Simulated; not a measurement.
CH3BrZn: geometry relaxation

System: CH3BrZn.
Method: RKS PBE0-D4/def2-TZVP.

Figures and captions count atoms from 1; the log counts them from 0 in places.

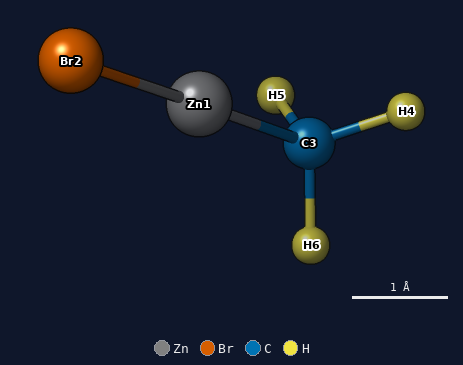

The input geometry (ball-and-stick view, seen at a tilt; atoms are numbered from 1 in the order of the input). Sticks mark near contacts. Bond lengths as drawn: Br–Zn 2.25 Å, C–H 1.09 Å and C–Zn 1.93 Å.

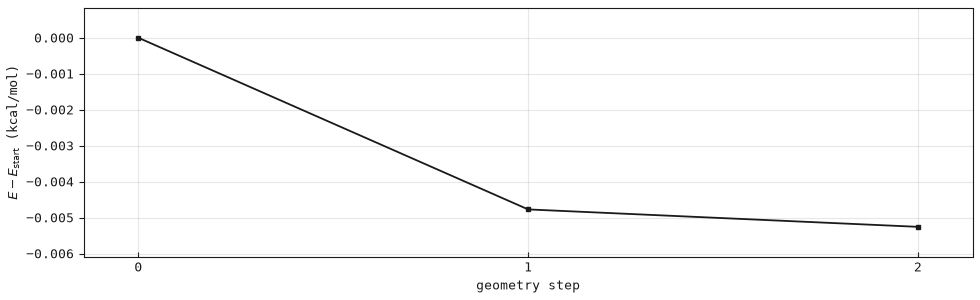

Progress of the relaxation, step by step (the first geometry is step 0 here and step 1 in the log). After 2 geometry steps the energy has fallen by 0.01 kcal/mol. Largest force component: 0.034 eV/Å at the start, 0.00061 eV/Å at the end. The atom that moves furthest after the best rigid fit is Zn1 (0.009 Å). By element the largest moves are Zn 0.009 Å, Br 0.005 Å, C 0.001 Å, H 0.001 Å. (Atoms are counted from 1 in the order of the input.)

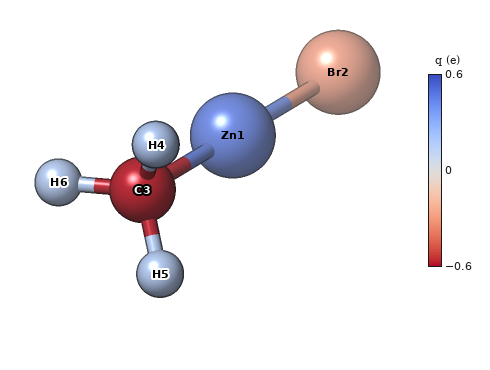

Mulliken charges, as the colour of each atom (ball-and-stick view, seen at a tilt; atoms are numbered from 1 in the order of the input; Mulliken charges depend strongly on the basis). By element: Zn +0.46, Br −0.32, C −0.57 and H +0.15 e.

These pictures come from the run below.

Input:
```yaml
crystal:
  periodic: [false, false, false]
  atoms:
    - {symbol: Zn, position_ang: [-0.105521, 0.636133, 0.894395]}
    - {symbol: Br, position_ang: [0.719850, 0.663327, 2.987572]}
    - {symbol: C, position_ang: [-0.825225, 0.631550, -0.895464]}
    - {symbol: H, position_ang: [-1.467028, -0.239520, -1.040180]}
    - {symbol: H, position_ang: [-0.014596, 0.592907, -1.625532]}
    - {symbol: H, position_ang: [-1.413894, 1.532938, -1.074073]}
basis:
  gaussian: {orbitals: def2-TZVP}
hamiltonian: {xc: pbe0, dispersion: d4}
relax: {f_tol: 0.005, max_steps: 200}
```

Launched with:
```bash
dft run in.yaml --threads 8 --pin off --events-out ev --progress --plain --max-ram 19148MiB
```

Output:
```
Functional definition: PBE0
  name "PBE0"
  cite "Adamo & Barone, J. Chem. Phys. 110, 6158 (1999) doi:10.1063/1.478522"
  cite "Perdew, Burke & Ernzerhof, Phys. Rev. Lett. 77, 3865 (1996) doi:10.1103/PhysRevLett.77.3865"
  parent pbe
  parameter a = 0.25
  parameter kappa = 0.804
  parameter beta = 0.06672455060314922
  exchange = (1 - a)*pbe_x(kappa = kappa, mu = beta*pi^2/3) + a*exact_x
  correlation = pbe_c(beta = beta)
1266 factors; their error is unknown
mean field evaluation 1: about -119530.0619 eV, gradient 6.3e1 eV
mean field evaluation 2: about -119521.5276 eV, gradient 1.0e2 eV
mean field evaluation 4: about -119537.4724 eV, gradient 5.8e0 eV
mean field evaluation 8: about -119538.0365 eV, gradient 4.4e-1 eV
mean field evaluation 16: about -119538.0367 eV, gradient 5.5e-6 eV
mean field -119538.03671128 eV, -4392.9418233481 hartree, gradient 5.5e-6 eV, S^2 0.000000; 0 other end points of the search recorded, 0 dependent functions left out
the calculation of the forces begins
reference -119538.03674017 eV, -4392.9418244099 hartree; 37, 37 occupied and 108, 108 virtual orbitals, 1266 factors
relax step   1: F+E_penalty+E_count = -119538.11303232 eV  Δ(F+E_penalty+E_count) = +0.000e0 eV  max|allowed force component| = 3.363e-2 eV/Å  Δτ_max = 0.0000 Å  (27 SCF iters, accepted)
these checks for a lower state are left out or cut short: starts, cluster_reference, orbital_swaps, neighbouring_geometries, increment
1266 factors; their error is unknown
mean field -119538.03689090 eV, -4392.9418299490 hartree, gradient 1.7e-5 eV, S^2 0.000000; 0 other end points of the search recorded, 0 dependent functions left out
the calculation of the forces begins
reference -119538.03691979 eV, -4392.9418310106 hartree; 37, 37 occupied and 108, 108 virtual orbitals, 1266 factors
relax step   2: F+E_penalty+E_count = -119538.11323899 eV  Δ(F+E_penalty+E_count) = -2.067e-4 eV  max|allowed force component| = 1.103e-2 eV/Å  Δτ_max = 0.0054 Å  (32 SCF iters, accepted)
these checks for a lower state are left out or cut short: starts, cluster_reference, orbital_swaps, neighbouring_geometries, increment
1266 factors; their error is unknown
mean field -119538.03690390 eV, -4392.9418304267 hartree, gradient 1.7e-5 eV, S^2 0.000000; 0 other end points of the search recorded, 0 dependent functions left out
the calculation of the forces begins
reference -119538.03693279 eV, -4392.9418314883 hartree; 37, 37 occupied and 108, 108 virtual orbitals, 1266 factors
relax step   3: F+E_penalty+E_count = -119538.11325992 eV  Δ(F+E_penalty+E_count) = -2.093e-5 eV  max|allowed force component| = 6.135e-4 eV/Å  Δτ_max = 0.0036 Å  (33 SCF iters, accepted)
1266 factors; their error is unknown
mean field evaluation 32: about -119537.5274 eV, gradient 4.3e-1 eV
mean field -119538.03690390 eV, -4392.9418304267 hartree, gradient 1.7e-5 eV, S^2 0.000000; 1 other end points of the search recorded, 0 dependent functions left out
the calculation of the forces begins
reference -119538.03693279 eV, -4392.9418314883 hartree; 37, 37 occupied and 108, 108 virtual orbitals, 1266 factors
Total energy: -119538.11328881 eV, -4392.9446375203 hartree
Atom 0 at    -0.110242     0.643544     0.896449 Å, force     0.000021     0.000292     0.000613 eV/Å
Atom 1 at     0.721410     0.659688     2.984515 Å, force     0.000116    -0.000214    -0.000125 eV/Å
Atom 2 at    -0.824428     0.630403    -0.895324 Å, force    -0.000233    -0.000256    -0.000405 eV/Å
Atom 3 at    -1.466293    -0.240329    -1.039975 Å, force     0.000186     0.000072     0.000078 eV/Å
Atom 4 at    -0.013826     0.592108    -1.625072 Å, force     0.000103    -0.000075     0.000094 eV/Å
Atom 5 at    -1.413035     1.531921    -1.073875 Å, force    -0.000193     0.000181    -0.000255 eV/Å
Dipole moment:    -0.181531    -0.003578    -0.455881 e Å
```

Trajectory as extended XYZ (Å, eV, eV/Å), 3 frames, from step=1 to step=3:
```
6
Properties=species:S:1:pos:R:3:forces:R:3 step=1 energy=-119538.11303
Zn   -0.1055    0.6361    0.8944   -0.0062   0.0272   0.0336
Br    0.7198    0.6633    2.9876   -0.0067  -0.0082  -0.0317
C    -0.8252    0.6315   -0.8955    0.0145  -0.0284  -0.0103
H    -1.4670   -0.2395   -1.0402    0.0030   0.0062  -0.0038
H    -0.0146    0.5929   -1.6255   -0.0091   0.0004  -0.0017
H    -1.4139    1.5329   -1.0741    0.0046   0.0028   0.0139
6
Properties=species:S:1:pos:R:3:forces:R:3 step=2 energy=-119538.11324
Zn   -0.1083    0.6406    0.8957   -0.0022   0.0062   0.0059
Br    0.7202    0.6618    2.9855   -0.0005  -0.0028  -0.0065
C    -0.8243    0.6302   -0.8955    0.0062  -0.0110  -0.0024
H    -1.4668   -0.2400   -1.0408    0.0012   0.0035   0.0009
H    -0.0146    0.5924   -1.6264   -0.0029   0.0013   0.0028
H    -1.4125    1.5324   -1.0718   -0.0018   0.0027  -0.0007
6
Properties=species:S:1:pos:R:3:forces:R:3 step=3 energy=-119538.11326
Zn   -0.1102    0.6435    0.8964    0.0000   0.0003   0.0006
Br    0.7214    0.6597    2.9845    0.0001  -0.0002  -0.0001
C    -0.8244    0.6304   -0.8953   -0.0002  -0.0003  -0.0004
H    -1.4663   -0.2403   -1.0400    0.0002   0.0001   0.0001
H    -0.0138    0.5921   -1.6251    0.0001  -0.0001   0.0001
H    -1.4130    1.5319   -1.0739   -0.0002   0.0002  -0.0003
```

Key numbers:

```json
{"quantity": "outcome", "value": "converged"}
{"quantity": "total energy", "value": "−119538.1133 eV"}
{"quantity": "mean-field energy", "value": "−119538.0369 eV"}
{"quantity": "dispersion energy", "value": "−0.0764 eV"}
{"quantity": "SCF solution under orbital rotations", "value": "stable"}
{"quantity": "largest force (length of the vector) at the end", "value": "0.001 eV/Å"}
{"quantity": "dipole moment", "value": "2.36 D"}
{"quantity": "hardware", "value": "8 threads of Intel Xeon, 31 GiB of memory available, shared host"}
{"quantity": "wall time", "value": "2.9 s (CPU time 18 s)"}
{"quantity": "peak memory", "value": "0.46 GiB"}
```
